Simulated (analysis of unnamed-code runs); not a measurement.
# Levels of I_Hg in a monolayer of HgI₂

I on a Hg site (I_Hg) in a single layer of HgI₂, cut from the P4₂/nmc crystal, in a cell of 27 atoms before the defect (PBE). Dots mark filled levels, one electron each.

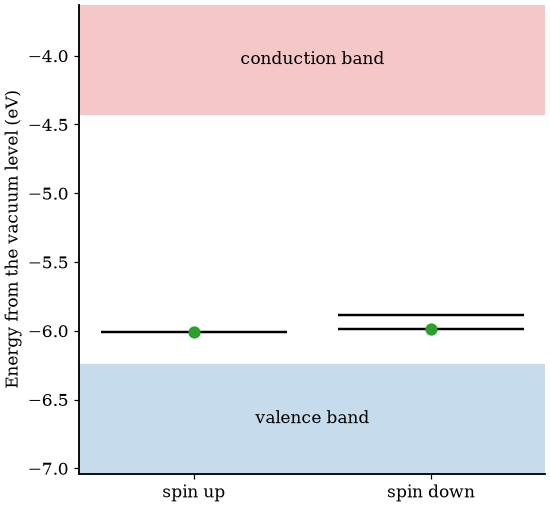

The host's gap runs from 6.24 to 4.43 eV below the vacuum, so it is 1.81 eV wide. Gaps by PBE fall short of measured ones as a rule, and spin–orbit coupling, left out here, shifts the band edges too. More than 0.15 eV from its edges the defect has two filled levels, 0.23 eV (spin up) and 0.25 eV (spin down) above the valence edge, and one empty one, 0.35 eV (spin down) above the valence edge. With a total moment of 1 μB the two spins have different levels. The neutral defect costs 2.35 eV under Hg-rich and 0.95 eV under I-rich conditions. Only a total moment of 1 μB was run, so a state with another moment may lie lower. Two more levels (two filled) lie closer to the band edges and are left out, since in such a cell they can't be told from the host's. The layer was cut from the bulk crystal; whether it can stand alone isn't tested. These are one-particle levels of the neutral defect at the zone centre; they show where charge could go, not at which Fermi level the charge changes.

Values given without a source come from calculations.

Wall times in the study that this comes from, which may hold more runs than are used here (cutoff 420 eV), all on 1 × NVIDIA GB200 (shared by up to 2 runs) with 32 threads of Arm Neoverse V2, shared host:

| run | level | formula | atoms | charge | k-mesh | wall time |
| --- | --- | --- | --- | --- | --- | --- |
| cell relaxation | PBE | HgI2 | 3 | 0 | 8×8×1 | 5.5 s |
| SCF | PBE | HgI2 | 27 | 0 | 1×1×1 | 1.4 s |
| SCF | PBE | HgI2 | 27 | 0 | 2×2×1 | 1.6 s |
| relaxation of atoms | PBE | HgI2 | 27 | 0 | 2×2×1 | 4.8 s |
| SCF and bands | PBE | HgI2 | 3 | 0 | 6×6×1 | 2.6 s |
| relaxation of atoms | PBE, spin-polarised | Hg8I19 | 27 | 0 | 2×2×1 | 42 s |
| relaxation of atoms | PBE | Hg8I19 | 27 | +1 | 2×2×1 | 23 s |
| SCF | PBE, spin-polarised | Hg8I19 | 27 | 0 | 2×2×1 | 19 s |
| SCF | PBE | Hg8I19 | 27 | +1 | 2×2×1 | 5.8 s |
